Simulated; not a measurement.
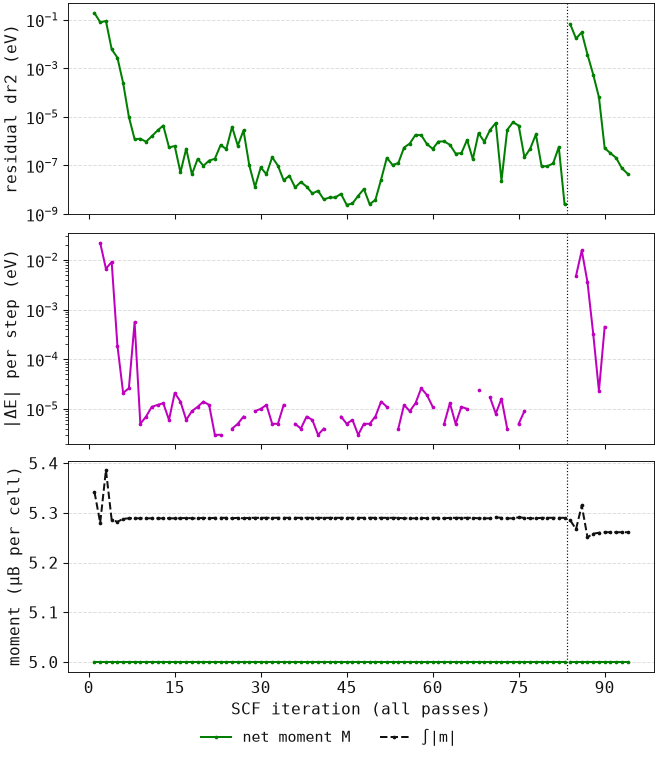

The plot shows the SCF iterations of a calculation: density residual dr2, step-to-step change of the Harris–Foulkes energy, magnetic moments. Each stretch between dotted lines is the SCF of one geometry step of a relaxation. The run starts from the density of an earlier run. Energy differences below 3 × 10⁻⁶ eV aren't drawn. dr2 is the charge part; the magnetisation has a residual of its own.

System: TbTe$_{16}$Pb$_{15}$ (defect cell, 32 atoms in the cell).
Method: DFT PBEsol+U, scalar-relativistic, plane waves, PAW; cutoff 420 eV, 2×2×2 k-mesh, Gaussian smearing of 0.02 eV, collinear spins, U = 7 eV on Tb f.

Did the calculation converge?

Answer. It was still iterating, at step 94, when the time limit ended it. There are 2 passes, of 83 and 11 iterations. In pass 2, the residual is still falling at the last step (down to 5 × 10⁻⁸).

What happens to the magnetisation?

Answer. The net moment stays at 5.0 μB per cell, though in an unconverged run this needn't be final.

Time and hardware: the PBEsol+U relaxation behind this (32 atoms in its input) was stopped at its time limit after 24 min of wall time on 8 threads of Arm Neoverse V2, with a peak memory of 10 GiB. The host was shared with other jobs. The program was a development build.
